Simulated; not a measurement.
# How the atoms sit in LaAl₃Au

LaAl₃Au, tetragonal, space group I4mm (No. 107), a = 4.347 Å and c = 10.828 Å. Cell and atoms were relaxed with PBEsol.

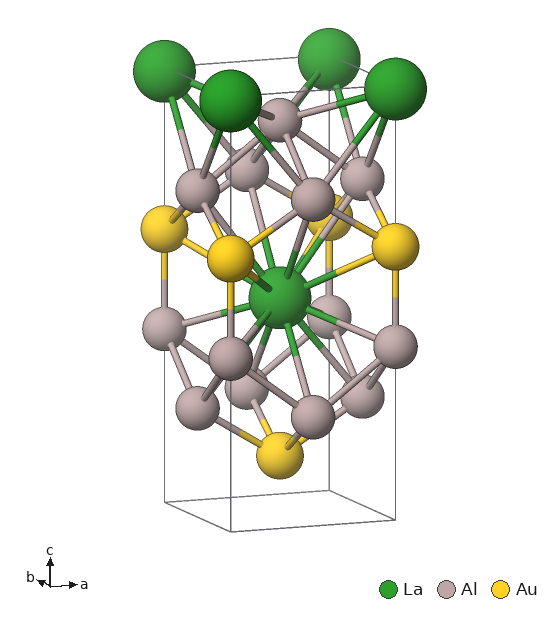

An atom on a face belongs half to this cell, one on an edge a quarter and one at a corner an eighth, since the neighbouring cells share it. That gives:

| element | place | drawn | share of each | atoms |
| --- | --- | --- | --- | --- |
| La | on an edge | 4 | 1/4 | 1 |
| La | inside | 1 | 1 | 1 |
| Al | on an edge | 4 | 1/4 | 1 |
| Al | on a face | 8 | 1/2 | 4 |
| Al | inside | 1 | 1 | 1 |
| Au | on an edge | 4 | 1/4 | 1 |
| Au | inside | 1 | 1 | 1 |

So the cell holds 2 La, 6 Al and 2 Au, which is two formula units of LaAl₃Au.

Its volume is 204.60 Å³ and the atoms in it weigh 833.63 u, so the density is 833.63 × 1.6605 / 204.60 = 6.77 g/cm³.

Run time: 2.2 min on 4 threads of Arm Neoverse V1, shared host (cell relaxation, PBEsol, LaAl3Au, 5 atoms, k-mesh 14×14×14, cutoff 420 eV).
